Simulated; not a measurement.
# ZrH₂: crystal structure

ZrH₂ in the cubic space group Fm3̄m, a = 4.764 Å. The picture shows the structure after relaxing cell and atoms with PBEsol.

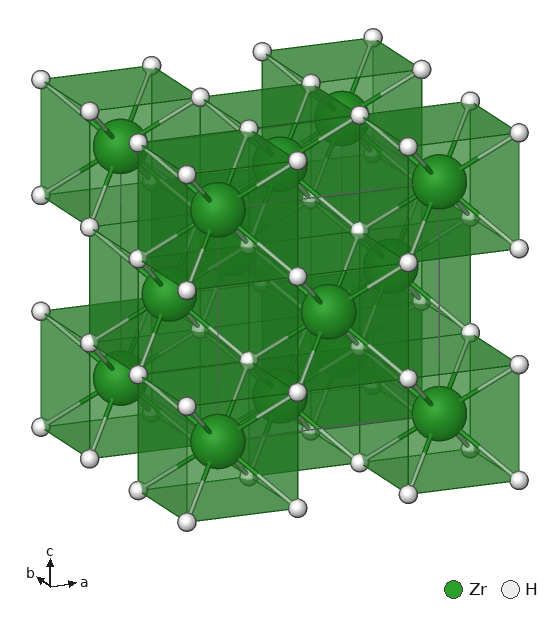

The Zr atoms sit inside the shaded polyhedra. The frame is the conventional cell. Atoms beyond the cell are drawn where they complete the neighbours of those inside.

Each Zr has eight H neighbours, 2.06 Å away, at the corners of a regular cube. The ZrH₈ cubes share edges with one another. Each H is bound to four Zr. Taken together, the bonds run through the whole crystal in three dimensions.

The conventional cell holds 4 formula units in 108.1 Å³, which makes a density of 5.73 g/cm³. The structure is taken as given: this run doesn't tell whether it is the form that the compound takes at room conditions.

The run (cell relaxation, PBEsol, ZrH2, 3 atoms, k-mesh 14×14×14, cutoff 979.6 eV) took 17 s on 4 threads of Arm Neoverse N1, shared host.
